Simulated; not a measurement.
**CH₇NSn: one molecule under many settings**

How do the results and run time of CH₇NSn respond when the settings are drawn wide?

The runs use an electronic-structure code, Gaussian basis; the settings change from run to run.

## (1) The geometry

The structure was relaxed beforehand with PBE0-D4 in a triple-zeta def2 set. Sn takes a core potential in def2 sets; no spin-orbit term is included.

SMILES `C[NH][SnH3]`, 10 atoms, charge 0, spin multiplicity 1.

Atoms are counted from 1 here; the program's logs count them from 0.

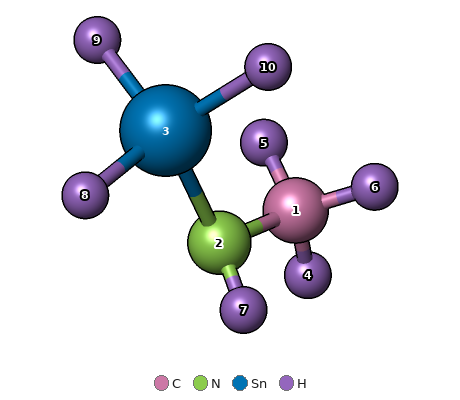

The geometry (carbon pink, nitrogen green, tin blue, hydrogen purple); atoms are numbered from 1 in the order of the file.

As a file:

| atom | x (Å) | y (Å) | z (Å) |
| --- | --- | --- | --- |
| C1 | -0.89845 | 0.75799 | -0.87917 |
| N2 | -0.34296 | -0.53289 | -0.51651 |
| Sn3 | 0.89728 | -0.62945 | 1.08514 |
| H4 | -1.66419 | 0.63755 | -1.65270 |
| H5 | -1.39681 | 1.20109 | -0.01171 |
| H6 | -0.16825 | 1.49461 | -1.24750 |
| H7 | 0.03726 | -1.00400 | -1.32623 |
| H8 | 1.45168 | -2.23897 | 1.16991 |
| H9 | -0.05260 | -0.19549 | 2.43372 |
| H10 | 2.22022 | 0.45836 | 0.94795 |

## (2) B2PLYP/def2-SVPD

Options: multiplicity 3, relativity set to none.

Contents of in.yaml:

```yaml
crystal:
  periodic: [false, false, false]
  atoms:
    - {symbol: C, position_ang: [-0.898446, 0.757993, -0.879170]}
    - {symbol: N, position_ang: [-0.342956, -0.532886, -0.516509]}
    - {symbol: Sn, position_ang: [0.897283, -0.629450, 1.085140]}
    - {symbol: H, position_ang: [-1.664191, 0.637551, -1.652701]}
    - {symbol: H, position_ang: [-1.396808, 1.201089, -0.011715]}
    - {symbol: H, position_ang: [-0.168248, 1.494610, -1.247497]}
    - {symbol: H, position_ang: [0.037260, -1.003997, -1.326231]}
    - {symbol: H, position_ang: [1.451683, -2.238972, 1.169911]}
    - {symbol: H, position_ang: [-0.052597, -0.195492, 2.433722]}
    - {symbol: H, position_ang: [2.220221, 0.458355, 0.947950]}
basis:
  gaussian: {orbitals: def2-SVPD}
magnetization: {spin_polarized: true, initial_magnetization: 2}
hamiltonian: {xc: {name: B2PLYP}, pseudopotentials: {relativity: none}}
output: {forces: true}
```

Started as:

```
$ dft run in.yaml --threads 2 --pin off --events-out ev --progress --plain --max-ram 32768MiB --backend cpu
```

The program printed:

```text
Functional definition: B2PLYP
  name "B2PLYP"
  cite "Grimme, J. Chem. Phys. 124, 034108 (2006) doi:10.1063/1.2148954"
  cite "Becke, Phys. Rev. A 38, 3098 (1988) doi:10.1103/PhysRevA.38.3098"
  cite "Lee, Yang & Parr, Phys. Rev. B 37, 785 (1988) doi:10.1103/PhysRevB.37.785"
  parameter a = 0.53
  parameter c = 0.27
  exchange = (1 - a)*b88_x + a*exact_x
  correlation = (1 - c)*lyp_c + c*(mp2_os + mp2_ss)
1376 factors; integrals over basis functions are off by at most 1.0e-3 eV
mean field evaluation 1: about -8447.1624 eV, gradient 2.2e1 eV
mean field evaluation 2: about -8447.2711 eV, gradient 2.2e1 eV
mean field evaluation 4: about -8450.1834 eV, gradient 2.6e0 eV
mean field evaluation 8: about -8450.3293 eV, gradient 6.1e-1 eV
mean field evaluation 16: about -8450.3545 eV, gradient 1.9e-2 eV
mean field evaluation 32: about -8450.3546 eV, gradient 8.1e-6 eV
mean field -8450.35456373 eV, -310.5448023610 hartree, gradient 8.1e-6 eV, S^2 2.009280; 2 other end points of the search recorded, 0 dependent functions left out
6 core orbitals not correlated: weight in the atoms' cores, before any rotation towards them, 1.000 or more for the frozen orbitals, at most 0.000 for the correlated occupied ones
reference -8450.35475915 eV, -310.5448095428 hartree; 16, 14 occupied and 106, 108 virtual orbitals, 1376 factors
second order -15.07926602 eV of doubles, -0.00000000 eV of singles
the calculation of the forces begins
Total energy: -8454.42616098 eV, -310.6944308001 hartree
Atom 0 at    -0.898446     0.757993    -0.879170 Å, force    -1.678593    -0.310758     0.240109 eV/Å
Atom 1 at    -0.342956    -0.532886    -0.516509 Å, force    -1.762482     2.266003    -2.585191 eV/Å
Atom 2 at     0.897283    -0.629450     1.085140 Å, force     2.699655    -0.470738     3.672706 eV/Å
Atom 3 at    -1.664191     0.637551    -1.652701 Å, force     0.059751    -0.043485    -0.309632 eV/Å
Atom 4 at    -1.396808     1.201089    -0.011715 Å, force     0.137300     0.054680     0.224413 eV/Å
Atom 5 at    -0.168248     1.494610    -1.247497 Å, force     0.549999    -0.361795    -0.063616 eV/Å
Atom 6 at     0.037260    -1.003997    -1.326231 Å, force     0.027347    -1.096154    -1.354849 eV/Å
Atom 7 at     1.451683    -2.238972     1.169911 Å, force    -0.036649     0.040532     0.060554 eV/Å
Atom 8 at    -0.052597    -0.195492     2.433722 Å, force     0.002960    -0.029129     0.006545 eV/Å
Atom 9 at     2.220221     0.458355     0.947950 Å, force     0.000714    -0.049155     0.108962 eV/Å
Dipole moment:    -0.510438     0.313182    -0.410077 e Å
```

Wall time 48 s (2 threads, shared host); peak memory 0.84 GiB.

Largest force 4.582 eV/Å, dipole 3.49 D, ⟨S²⟩ 2.009.

## (3) wB97X-V/def2-TZVPD

This run has unrestricted orbitals, high accuracy.

Changes to in.yaml since step 2:

```diff
@@ -14,5 +14,6 @@
 basis:
-  gaussian: {orbitals: def2-SVPD}
-magnetization: {spin_polarized: true, initial_magnetization: 2}
-hamiltonian: {xc: {name: B2PLYP}, pseudopotentials: {relativity: none}}
+  gaussian: {orbitals: def2-TZVPD}
+magnetization: {spin_polarized: true, initial_magnetization: 0}
+hamiltonian: {xc: {name: wB97X-V}}
+accuracy: high
 output: {forces: true}
```

Same command.

The program printed:

```text
Functional definition: wB97X-V
  name "wB97X-V"
  cite "Mardirossian & Head-Gordon, Phys. Chem. Chem. Phys. 16, 9904 (2014) doi:10.1039/C3CP54374A"
  cite "Becke, J. Chem. Phys. 107, 8554 (1997) doi:10.1063/1.475007"
  cite "Vydrov & Van Voorhis, J. Chem. Phys. 133, 244103 (2010) doi:10.1063/1.3521275"
  parameter omega = 0.3/bohr
  parameter cx = 0.167
  parameter cx1 = 0.603
  parameter cx2 = 1.194
  parameter css0 = 0.556
  parameter css1 = -0.257
  parameter cos0 = 1.219
  parameter cos1 = -1.850
  parameter b = 6.0
  parameter c = 0.01
  exchange = spin_sum(e_x_unif_sr(omega)*poly(b97_u_x, 1 - cx, cx1, cx2)) + cx*exact_x_sr(omega) + exact_x_lr(omega)
  correlation = spin_sum(e_c_pw_same_spin*poly(b97_u_same, css0, css1))
      + integral(e_c_pw_opposite_spin*poly(b97_u_opposite, cos0, cos1)) + vv10(b, c)
3532 factors; integrals over basis functions are off by at most 3.7e-9 eV
610 factors; integrals over basis functions are off by at most 2.0e-9 eV
mean field evaluation 1: about -8466.7638 eV, gradient 3.4e1 eV
mean field evaluation 2: about -8465.8963 eV, gradient 3.7e1 eV
mean field evaluation 4: about -8471.5406 eV, gradient 1.3e0 eV
mean field evaluation 8: about -8471.6137 eV, gradient 2.0e-2 eV
mean field evaluation 16: about -8471.6137 eV, gradient 5.2e-5 eV
mean field -8471.61372004 eV, -311.3260619454 hartree, gradient 4.0e-8 eV, S^2 0.000000; 0 other end points of the search recorded, 0 dependent functions left out
the calculation of the forces begins
reference -8471.61371978 eV, -311.3260619359 hartree; 21, 21 occupied and 172, 172 virtual orbitals, 3532 factors
Total energy: -8471.61371978 eV, -311.3260619359 hartree
Atom 0 at    -0.898446     0.757993    -0.879170 Å, force    -0.153477     0.222589    -0.082922 eV/Å
Atom 1 at    -0.342956    -0.532886    -0.516509 Å, force     0.220949    -0.188453     0.146273 eV/Å
Atom 2 at     0.897283    -0.629450     1.085140 Å, force    -0.011360    -0.010570     0.033559 eV/Å
Atom 3 at    -1.664191     0.637551    -1.652701 Å, force    -0.021607     0.005644    -0.023075 eV/Å
Atom 4 at    -1.396808     1.201089    -0.011715 Å, force    -0.023172     0.018768     0.046391 eV/Å
Atom 5 at    -0.168248     1.494610    -1.247497 Å, force     0.045929    -0.006148    -0.003591 eV/Å
Atom 6 at     0.037260    -1.003997    -1.326231 Å, force    -0.007437    -0.044369    -0.058636 eV/Å
Atom 7 at     1.451683    -2.238972     1.169911 Å, force    -0.018460     0.070233    -0.001423 eV/Å
Atom 8 at    -0.052597    -0.195492     2.433722 Å, force     0.042821    -0.015814    -0.048631 eV/Å
Atom 9 at     2.220221     0.458355     0.947950 Å, force    -0.074186    -0.051880    -0.007945 eV/Å
Dipole moment:     0.116855     0.062874    -0.098808 e Å
```

It took 2.2 min on 2 threads, shared host; peak memory 1.9 GiB.

Largest force 0.325 eV/Å, dipole 0.79 D, ⟨S²⟩ 0.000.

## (4) wB97/def2-SVPD

Options: charge +1, multiplicity 2, a grid of angular degree 47, a point charge of 1.00 e beside it.

Changes to in.yaml since step 3:

```diff
@@ -14,6 +14,6 @@
 basis:
-  gaussian: {orbitals: def2-TZVPD}
-magnetization: {spin_polarized: true, initial_magnetization: 0}
-hamiltonian: {xc: {name: wB97X-V}}
-accuracy: high
+  gaussian: {orbitals: def2-SVPD, final_grid: {core_spheres: 20, valence_spheres: 16, degree: 47}, point_charges: [{charge: 1.00, position_ang: [6.122, 0.953, 0.030]}]}
+total_charge: 1
+magnetization: {spin_polarized: true, initial_magnetization: 1}
+hamiltonian: {xc: {name: wB97}}
 output: {forces: true}
```

The command is unchanged.

The program printed:

```text
Functional definition: wB97
  name "wB97"
  cite "Chai & Head-Gordon, J. Chem. Phys. 128, 084106 (2008) doi:10.1063/1.2834918"
  cite "Becke, J. Chem. Phys. 107, 8554 (1997) doi:10.1063/1.475007"
  parameter omega = 0.4/bohr
  parameter cx1 = 1.13116
  parameter cx2 = -2.74915
  parameter cx3 = 12.0900
  parameter cx4 = -5.71642
  parameter css1 = -2.55352
  parameter css2 = 11.8926
  parameter css3 = -26.9452
  parameter css4 = 17.0927
  parameter cos1 = 3.99051
  parameter cos2 = -17.0066
  parameter cos3 = 1.07292
  parameter cos4 = 8.88211
  # The coefficients of nought are those of the uniform gas.
  exchange = spin_sum(e_x_unif_sr(omega)*poly(b97_u_x, 1, cx1, cx2, cx3, cx4)) + exact_x_lr(omega)
  correlation = spin_sum(e_c_pw_same_spin*poly(b97_u_same, 1, css1, css2, css3, css4))
      + integral(e_c_pw_opposite_spin*poly(b97_u_opposite, 1, cos1, cos2, cos3, cos4))
1145 factors; their error is unknown
586 factors; integrals over basis functions are off by at most 9.1e-6 eV
mean field evaluation 1: about -8445.9139 eV, gradient 4.7e1 eV
mean field evaluation 2: about -8434.6744 eV, gradient 6.8e1 eV
mean field evaluation 4: about -8459.0540 eV, gradient 5.1e0 eV
mean field evaluation 8: about -8459.4464 eV, gradient 3.1e-1 eV
mean field evaluation 16: about -8459.4081 eV, gradient 4.2e-3 eV
mean field -8459.40807717 eV, -310.8775128432 hartree, gradient 6.9e-5 eV, S^2 0.756195; 0 other end points of the search recorded, 0 dependent functions left out
the calculation of the forces begins
reference -8459.40806521 eV, -310.8775124036 hartree; 21, 20 occupied and 107, 108 virtual orbitals, 1145 factors
Total energy: -8459.40806521 eV, -310.8775124036 hartree
Atom 0 at    -0.898446     0.757993    -0.879170 Å, force    -1.453101    -0.787806     0.634183 eV/Å
Atom 1 at    -0.342956    -0.532886    -0.516509 Å, force     0.198467     2.379027    -1.942316 eV/Å
Atom 2 at     0.897283    -0.629450     1.085140 Å, force     1.302803    -0.891012     3.629289 eV/Å
Atom 3 at    -1.664191     0.637551    -1.652701 Å, force    -0.018506    -0.067048    -0.426238 eV/Å
Atom 4 at    -1.396808     1.201089    -0.011715 Å, force     0.046732     0.116133     0.296172 eV/Å
Atom 5 at    -0.168248     1.494610    -1.247497 Å, force     0.576926    -0.211112    -0.192528 eV/Å
Atom 6 at     0.037260    -1.003997    -1.326231 Å, force    -0.469738    -0.839987    -0.801407 eV/Å
Atom 7 at     1.451683    -2.238972     1.169911 Å, force    -0.128716     0.203629    -0.286480 eV/Å
Atom 8 at    -0.052597    -0.195492     2.433722 Å, force     0.014519     0.034709    -0.378460 eV/Å
Atom 9 at     2.220221     0.458355     0.947950 Å, force    -0.370391    -0.006436    -0.529979 eV/Å
Dipole moment:    -0.688440     0.226799    -0.865589 e Å
```

Wall time 17 s (2 threads, shared host).

Largest force 3.958 eV/Å, ⟨S²⟩ 0.756.

(Part 1 of 2 ends here.)
